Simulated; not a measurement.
## Run report: CHBF, single-point calculation

- system: CHBF, multiplicity 2
- method: UKS B3LYP-D4/def2-TZVPP

The geometry comes from this level: PBE0-D4/def2-TZVP.

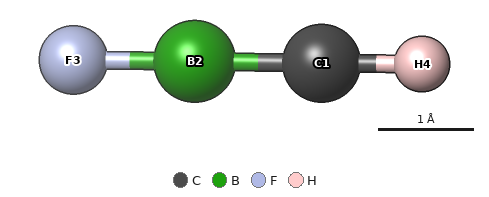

The structure as given in the input (ball-and-stick view, seen on its broad side; atoms are numbered from 1 in the order of the input).

**Results in brief**

```tsv
quantity	value
outcome	converged
total energy	−4446.2405 eV
mean-field energy	−4446.1747 eV
dispersion energy	−0.0658 eV
⟨S²⟩	0.753
SCF solution under orbital rotations	stable
hardware	2 threads of Intel Xeon, 15 GiB of memory available, shared host
wall time	15 s (CPU time 29 s)
peak memory	0.22 GiB
```

**Input**
```yaml
crystal:
  periodic: [false, false, false]
  atoms:
    - {symbol: C, position_ang: [0.266298, -0.912281, -0.375393]}
    - {symbol: B, position_ang: [-0.082436, -1.264461, 0.878319]}
    - {symbol: F, position_ang: [-0.410973, -1.600576, 2.077884]}
    - {symbol: H, position_ang: [0.534413, -0.634831, -1.370282]}
basis:
  gaussian: {orbitals: def2-TZVPP}
magnetization: {spin_polarized: true, initial_magnetization: 1}
hamiltonian: {xc: {name: B3LYP}, dispersion: d4}
```

Launch command:
```bash
dft run in.yaml --threads 2 --pin off --events-out ev --progress --plain --max-ram 4352MiB
```

**Output**
```
Functional definition: B3LYP
  name "B3LYP"
  cite "Stephens, Devlin, Chabalowski & Frisch, J. Phys. Chem. 98, 11623 (1994) doi:10.1021/j100096a001"
  cite "Becke, Phys. Rev. A 38, 3098 (1988) doi:10.1103/PhysRevA.38.3098"
  cite "Lee, Yang & Parr, Phys. Rev. B 37, 785 (1988) doi:10.1103/PhysRevB.37.785"
  cite "Vosko, Wilk & Nusair, Can. J. Phys. 58, 1200 (1980) doi:10.1139/p80-159"
  parameter a0 = 0.2
  parameter ax = 0.72
  parameter ac = 0.81
  exchange = (1 - a0 - ax)*slater_x + ax*b88_x + a0*exact_x
  correlation = (1 - ac)*vwn_rpa_c + ac*lyp_c
564 factors; their error is unknown
mean field evaluation 1: about -4441.2890 eV, gradient 3.3e1 eV
mean field evaluation 2: about -4436.8783 eV, gradient 4.1e1 eV
mean field evaluation 4: about -4446.1429 eV, gradient 2.8e0 eV
mean field evaluation 8: about -4446.1654 eV, gradient 2.9e-2 eV
mean field evaluation 16: about -4446.1745 eV, gradient 1.6e-4 eV
mean field evaluation 32: about -4446.1745 eV, gradient 2.8e-3 eV
mean field evaluation 64: about -4446.1382 eV, gradient 2.6e0 eV
mean field -4446.17451418 eV, -163.3938996708 hartree, gradient 4.1e-6 eV, S^2 0.752746; 2 other end points of the search recorded, 0 dependent functions left out
reference -4446.17470462 eV, -163.3939066694 hartree; 11, 10 occupied and 96, 97 virtual orbitals, 564 factors
Total energy: -4446.24045784 eV, -163.3963230557 hartree
```
